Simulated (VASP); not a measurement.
# Band structure of Nb

Nb (space group Im3̄m, No. 229), a = 3.239 Å. The plot shows bands calculated in VASP with the LDA functional (10 × 10 × 10 k-points). Zero is the Fermi level.

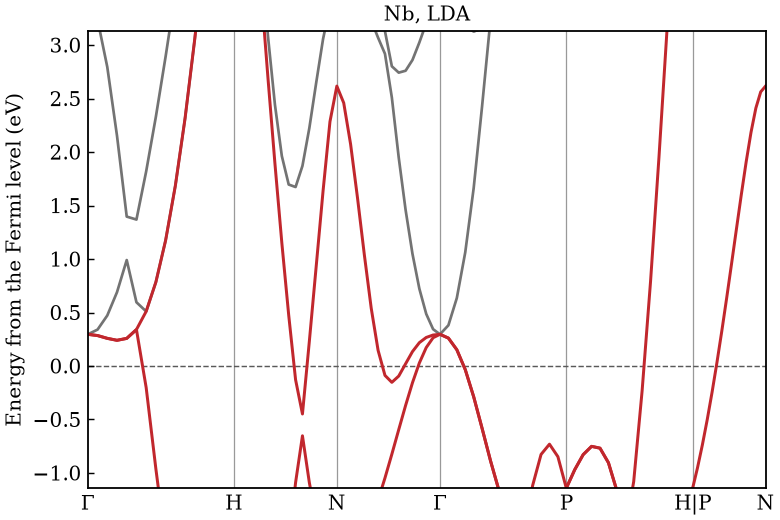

There is no gap: two bands pass through the Fermi level on the path. The lowest of them runs from −4.12 eV at H to 0.34 eV between Γ and H (about 33 % of the way from Γ). Another, higher up, runs from −1.55 eV between P and Γ (about 33 % of the way from P) to 6.01 eV at H.

Measured cost: 4.4 s on 2 MPI ranks of Intel Xeon 6975P-C (Granite Rapids), shared host (VASP, SCF and bands, LDA, Nb, 1 atom, k-mesh 10×10×10, cutoff 400 eV).
